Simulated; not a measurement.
# F_i in MgF₂: formation energy and charge states

An F interstitial, placed in a void with 4 neighbours (F_i) in MgF₂ (P4₂/mnm), in a supercell of 72 atoms, by PBEsol. Formation energies are given under Mg-rich conditions. The solid line is the lowest formation energy, dotted lines continue each charge state, and the slope is the charge.

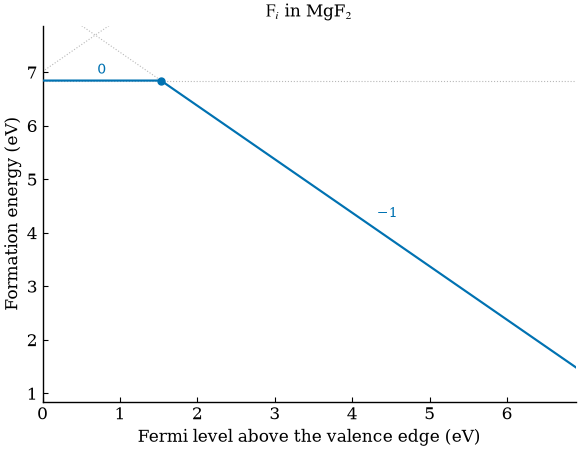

As the Fermi level rises through the gap, the lowest state goes 0 → −1. The transition level is ε(0/−1) = 1.53 eV above the valence edge. ε(+1/0) lies less than 0.2 eV outside the gap, too little to rule it out inside.

| charge state | formation energy at the valence edge (eV) | at the conduction edge (eV) |
| --- | --- | --- |
| +1 | 7.01 | 13.90 |
| 0 | 6.84 | 6.84 |
| −1 | 8.37 | 1.49 |

Charge states from +1 to −1 were run. Only this site was run; in some charge states another one may be lower. The corrections for finite cell size reach 0.51 eV. PBEsol gives a gap of 6.89 eV, probably less than the measured one, and it can misplace deep levels by an eV or more. Each limit is set by that element alone; where another compound of these elements is stable, the true range is narrower.

Unless a measurement is named, the values are calculated.

Measured cost of this study's runs, whether or not they are used above, all on 4 threads of Arm Neoverse V1, shared host:

| run | level | formula | atoms | charge | k-mesh | cutoff | runs | wall time |
| --- | --- | --- | --- | --- | --- | --- | --- | --- |
| relaxation of atoms | PBEsol | Mg24F49 | 73 | -1 | 1×1×1 | 420 eV | 1 | 2.6 min |
| relaxation of atoms | PBEsol, spin-polarised | Mg24F49 | 73 | 0 | 1×1×1 | 420 eV | 1 | 5.8 min |
| relaxation of atoms | PBEsol | Mg24F49 | 73 | +1 | 1×1×1 | 420 eV | 1 | 3.9 min |
| relaxation of atoms | PBEsol, spin-polarised | Mg24F49 | 73 | +1 | 1×1×1 | 420 eV | 1 | 11 min |
| relaxation of atoms | PBEsol | MgF2 | 18 | 0 | 2×2×1 | 420 eV | 1 | 2.2 s |
| SCF and bands | PBEsol | MgF2 | 6 | 0 | 6×6×9 | 420 eV | 2 | 3.2 to 3.3 s each |
| SCF, from a saved state | PBEsol | Mg24F49 | 73 | -1 | 2×2×2 | 420 eV | 1 | 84 s |
| SCF, from a saved state | PBEsol, spin-polarised | Mg24F49 | 73 | 0 | 2×2×2 | 420 eV | 3 | 3.8 to 5.1 min each |
| SCF and fields at the nuclei, from a saved state | PBEsol, spin-polarised | Mg24F49 | 73 | 0 | 2×2×2 | 420 eV | 1 | 2.8 min |
| SCF, from a saved state | PBEsol | Mg24F49 | 73 | +1 | 2×2×2 | 420 eV | 1 | 89 s |
| SCF and fields at the nuclei, from a saved state | PBEsol, spin-polarised | Mg24F49 | 73 | +1 | 2×2×2 | 420 eV | 1 | 4.4 min |
| SCF | PBEsol | MgF2 | 18 | 0 | 4×4×2 | 420 eV | 1 | 1.7 s |
| place-levels (post-processing) | PBEsol | Mg24F49 | 73 | 0 | – | – | 1 | 0.53 s |

Each time is that of one step. Some steps read the files of earlier runs, which need not all be listed here.
